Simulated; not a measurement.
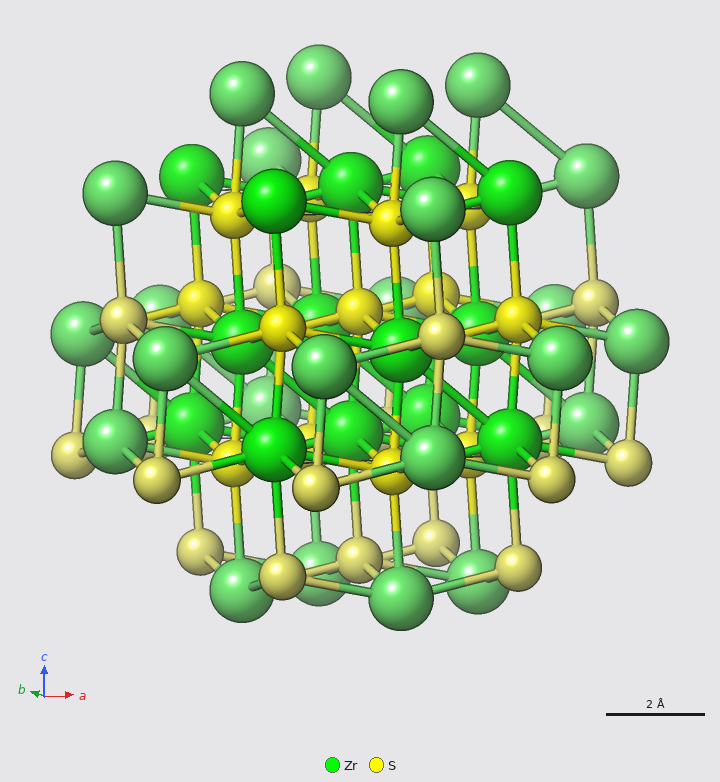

**Figure 1.** The input geometry (ball-and-stick view of the cell 2 times as large as that of the calculation, set on its symmetry axes, seen slightly off an axis; neighbours outside the cell are drawn fainter). An atom can appear more than once, as a periodic image.

Single-point calculation of ZrS

ZrS (4 atoms in the cell), computed with DFT LDA, scalar-relativistic, plane waves, PAW, PAW set soft_1, no spin polarisation.

The structure derives from an entry of the Crystallography Open Database. Figures and captions count atoms from 1; the log counts them from 0 in places.

### Log
```
Warning: [file] the record states the generating functional pbe (its physics header spells it `PBE`), which answers neither for hamiltonian.xc's functional nor for the lda family's — results may be inconsistent (PPs are generated against a specific XC)
Warning: [file] the record states the generating functional pbe (its physics header spells it `PBE`), which answers neither for hamiltonian.xc's functional nor for the lda family's — results may be inconsistent (PPs are generated against a specific XC)
Engine: dft, aarch64-unknown-linux-gnu
Pseudopotentials: kind: paw
Pseudopotential: Zr, paw, valence charge 12, recommended cutoff 420 eV (normal), [file]
Pseudopotential: S, paw, valence charge 6, recommended cutoff 420 eV (normal), [file]
Functional definition: SPW92
  exchange = slater_x
  correlation = pw_c
Crystal: 4 atoms, lattice volume = 67.672 Å³
Basis set: ecut = 420 eV, 1297 PW (Γ)
Bands: 22, of which v1, the nominal top of the filled ones, is band 18 counted from 1 (17 counted from 0)
Symmetry: 4 space group operations
Space group: C2/m (ITA 12), of the structure as read, at distance tolerance 4.1e-5 Å
k-points: 398 of 1440
Non-local potential: Zr, projectors of the file, l = 0: 3, l = 1: 2, l = 2: 2, l = 3: 1
Non-local potential: S, projectors of the file, l = 0: 2, l = 1: 2, l = 2: 1
PAW form: soft (Blöchl's): semilocal exchange-correlation on the pseudo side does not see the compensation charge
PAW frozen core: Zr, regenerated for the run's functional, and the local potential with it (the file was generated under x = pbe(κ = 0.804, μ = 0.2195149727645171), c = pbe(β = 0.06672455060314922))
PAW frozen core: S, regenerated for the run's functional, and the local potential with it (the file was generated under x = pbe(κ = 0.804, μ = 0.2195149727645171), c = pbe(β = 0.06672455060314922))
PAW one-centre angular grid: Zr, 590 points (default); XC on 64 Gauss nodes
PAW one-centre angular grid: S, 110 points (default); XC on 64 Gauss nodes
Initial density: superposition of atomic densities (chi_scale 0.1, normalization cell, long waves kept (reshape's long-wave potential 0.01 eV rms))
Initial wavefunctions: pseudopotential atomic-orbital guess
Functional: x = slater, c = lda
SCF iter   1: F=—  HF=-9901.827887 eV  |F-HF|=—  |Δ(HF+E_count)|=         —  Δρ=4.76e-2  dr2=5.15e0  ethr=3.10e-3  ⟨swp⟩=6.5  Hψ=44547  notcnv=0
preconditioner: auto → Kerker (q_TF=auto, 2.456 Å⁻¹)  [metal: Δε(μ)=0.002 eV  Ē_g=7.302 eV  σ=0.150 eV  W_gap=0.01  n_scr=20 (ndim 8)  ℏωp=20.2 eV  f_vac=0.000  D(μ)=2.53/eV (n_scr^D=20)]
SCF iter   2: F=—  HF=-9900.974577 eV  |F-HF|=—  |Δ(HF+E_count)|=   8.53e-1  Δρ=2.38e-2  dr2=1.61e0  ethr=3.10e-3  ⟨swp⟩=3.1  Hψ=17528  notcnv=0  defer=1
SCF iter   3: F=—  HF=-9900.581102 eV  |F-HF|=—  |Δ(HF+E_count)|=   3.93e-1  Δρ=6.40e-3  dr2=1.12e-1  ethr=3.10e-3  ⟨swp⟩=3.0  Hψ=14435  notcnv=0  defer=1
SCF iter   4: F=—  HF=-9900.550676 eV  |F-HF|=—  |Δ(HF+E_count)|=   3.04e-2  Δρ=1.63e-3  dr2=2.50e-3  ethr=3.10e-4  ⟨swp⟩=2.0  Hψ=14608  notcnv=0  defer=1
SCF iter   5: F=—  HF=-9900.549921 eV  |F-HF|=—  |Δ(HF+E_count)|=   7.55e-4  Δρ=2.81e-4  dr2=7.39e-5  ethr=6.94e-6  ⟨swp⟩=2.2  Hψ=12888  notcnv=0  defer=1
SCF iter   6: F=—  HF=-9900.549921 eV  |F-HF|=—  |Δ(HF+E_count)|=   3.03e-7  Δρ=5.12e-5  dr2=3.16e-6  ethr=2.05e-7  ⟨swp⟩=2.3  Hψ=14070  notcnv=0  defer=1
SCF iter   7: F=-9900.549920 eV  HF=-9900.549920 eV  |F-HF|=2.04e-8  |Δ(HF+E_count)|=   5.11e-7  Δρ=8.21e-6  dr2=5.20e-8  ethr=2.78e-10  ⟨swp⟩=11.3  Hψ=82802  notcnv=0
SCF 1 converged in 7 iterations: F = -9900.549920 eV  dr2 = 5.20e-8
  greatest PAW one-centre occupation: 0.993 electrons in one spin orbital (limit 2), on the Zr atom at site 1 (counted from 0), in its partial waves of l = 0
```

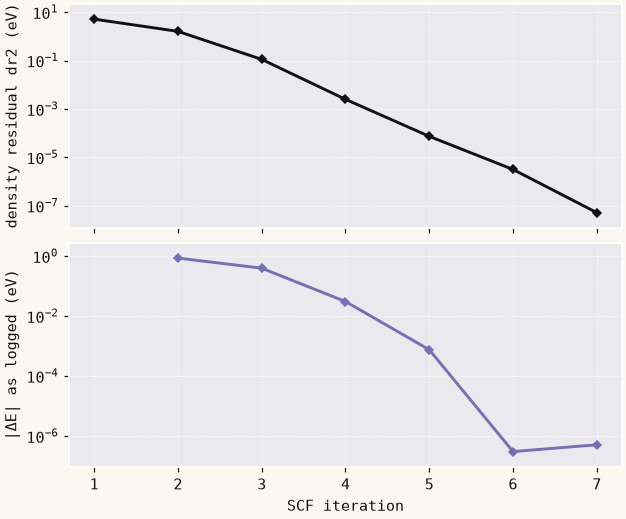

**Figure 2.** Convergence of the self-consistent field: density residual dr2 and size of the energy change against the SCF iteration. The residual falls at every step.

```
SCF converged after 7 iterations
Free energy (F): -9900.549920 eV
Harris-Foulkes:  -9900.549920 eV  (|F-HF|=2.04e-8)
Internal energy: -9900.521247 eV  (E = F + TS)
E sigma→0 (E₀):  -9900.535584 eV
Entropy (-TS):   -0.028673 eV (-7.168 meV/atom)
Fermi energy:    15.054570 eV
--- Per-component energies (eV) ---
  E_band       = -112.814314
  E_kinetic    = 860.162414
  E_local      = -1317.990576  (includes V_loc(G=0)·N_el)
  E_nonlocal   = 228.465886
  E_hartree    = 436.363621
  E_xc         = -490.681578
  E_vxc        = -540.220705  (∫ρ·V_xc dr)
  E_paw        = -6872.171535  (= ΣΔE_a)
  E_vpaw       = -215.957333  (= ΣTr[D̂ρ^β])
  E_aug_tail   = -0.000047  (compensation charges beyond the density's cutoff)
  E_ewald      = -2745.716628
  E_core_change = 1.047196  (= ΣΔE_core)
  E_smearing   = -0.028673  (= −TS)
  E_closure    = 0.000000  (closes the sum)
  Σ components = -9900.549920   (vs F -9900.549920, Δ=0.00e0)
--- Forces (eV/Å), atoms counted from 1 ---
  atom   1  Zr     0.92661371    -0.18563266     0.00000000
  atom   2  Zr    -0.92661371     0.18563266     0.00000000
  atom   3  S     -0.07308148     0.01981493     0.00000000
  atom   4  S      0.07308148    -0.01981493     0.00000000
  max |Σ_I F_I| component: 2.78e-17 eV/Å
--- Stress (GPa, compression-positive) ---
       12.032630      -0.252904       0.000000
       -0.252902      -4.423481       0.000000
        0.000000       0.000000      -5.748675
  P = ⅓ Tr σ = 0.6202 GPa (6.202 kbar)
--- Band table (eV; the first three rows and the last of 398) ---
  k-point 0: bands = ["-34.2650", "-34.1582", "-12.6277", "-12.4768", "-12.4688", "-12.2855", "-12.2184", "-12.1376", "-0.6647", "0.6188", "8.9460", "10.7310", "10.7635", "11.5741", "11.6747", "11.8603", "11.9892", "14.0371", "14.3472", "14.6993", "14.7794", "15.8104"]
  k-point 1: bands = ["-34.2644", "-34.1587", "-12.6235", "-12.4752", "-12.4671", "-12.2925", "-12.2201", "-12.1417", "-0.6134", "0.6279", "8.8131", "10.6730", "10.7014", "11.4835", "11.6080", "11.8815", "11.9331", "14.0257", "14.4035", "14.7195", "14.8103", "15.8803"]
  k-point 2: bands = ["-34.2630", "-34.1601", "-12.6112", "-12.4709", "-12.4622", "-12.3131", "-12.2244", "-12.1518", "-0.4699", "0.6451", "8.4918", "10.5299", "10.5607", "10.9187", "11.7051", "11.9143", "11.9471", "13.9102", "14.5640", "14.8711", "14.9146", "15.9949"]
  k-point 397: bands = ["-34.1917", "-34.1839", "-12.6935", "-12.6880", "-12.4726", "-12.4056", "-12.3535", "-12.2602", "0.8270", "0.8384", "8.3795", "8.3933", "8.9937", "9.0376", "10.5048", "10.5521", "13.7451", "13.7653", "17.0954", "17.1596", "17.9887", "18.0516"]
```

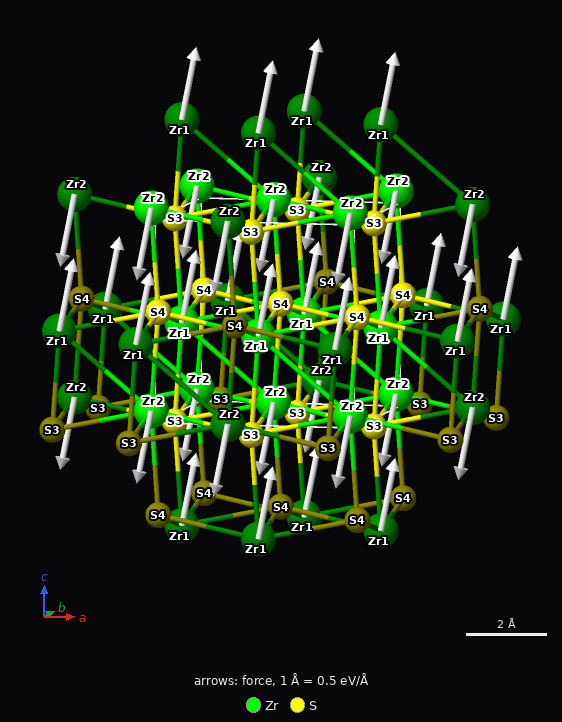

**Figure 3.** Forces on the atoms as white arrows (ball-and-stick view of the cell 2 times as large as that of the calculation, set on its symmetry axes, seen slightly off an axis; neighbours outside the cell are drawn fainter; atoms are numbered from 1 in the order of the input). The largest act on Zr1, Zr2 (0.95 eV/Å). The geometry is not a stationary point of this energy.

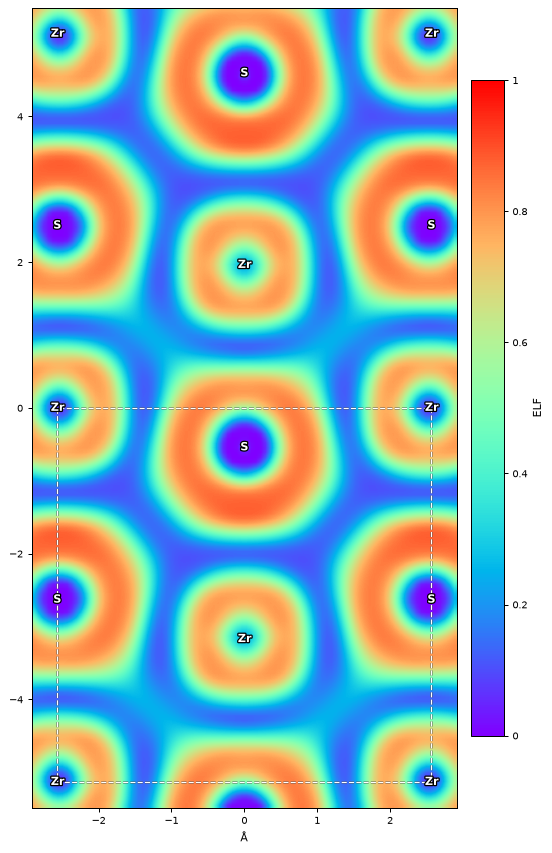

**Figure 4.** Electron localisation function on the (100) plane of the conventional cell. Atoms in the plane: Zr and S. Zr–S (2.51 Å): the ELF is about 0.20 at the midpoint (no shared pair; the contact is polar). Zr–S (2.62 Å): the ELF is about 0.25 at the midpoint (a polar contact without a shared pair, in a metal). The strong features right at Zr lie inside the PAW spheres (semicore, d or f shells) and say nothing about bonding. In a PAW calculation such maps are meaningful between the atoms, not at the nuclei.

The run was set up as follows.

### Input file
```yaml
crystal:
  lattice:
    - [0.0, -2.5671447269, -2.5671447269]
    - [0.0, 2.5671447269, -2.5671447269]
    - [5.1342894538, 0.0, 0.0]
  atoms:
    - { symbol: Zr, position: [0.519437938, 0.480562062, 0.4409850179] }
    - { symbol: Zr, position: [-0.019437938, 0.019437938, 0.0590149821] }
    - { symbol: S, position: [0.4837472575, 0.5162527425, -0.0464485549] }
    - { symbol: S, position: [0.0162527425, -0.0162527425, 0.5464485549] }
basis:
  ecutwfc: 420
kpoints:
  mp_grid: { grid: [12, 12, 10] }
hamiltonian:
  xc: lda
  pseudopotentials: { kind: paw, paw: { folder: soft_1 } }
scf:
  occupations: { method: gaussian, width: 0.15 }
output:
  forces: true
  stress: true
  eigenvalues: true
  write_density: true
  write_potential: true
  elf: true
  volumetric_format: npy
```

Launch command:
```bash
dft run input.yaml --threads 2 --pin off --max-ram 4096MiB --backend cpu --events-out ev --progress --plain --runs-dir out
```

### Key numbers

| quantity | value |
| --- | --- |
| outcome | converged |
| space group (tolerance 0.01 Å) | C2/m (12) |
| electrons treated | 36 |
| free energy | −9900.5499 eV |
| Fermi energy | 15.055 eV |
| gap on the k-point mesh | none (metallic) |
| pressure | 0.62 GPa |
| largest force (length of the vector) | 0.945 eV/Å |
| hardware | 2 threads of Arm Neoverse N1, 98 GiB of memory available, shared host |
| wall time | 43 s (CPU time 85 s) |
| peak memory | 0.63 GiB |

### Notes

Warnings of the run: the PAW datasets were made with another functional.
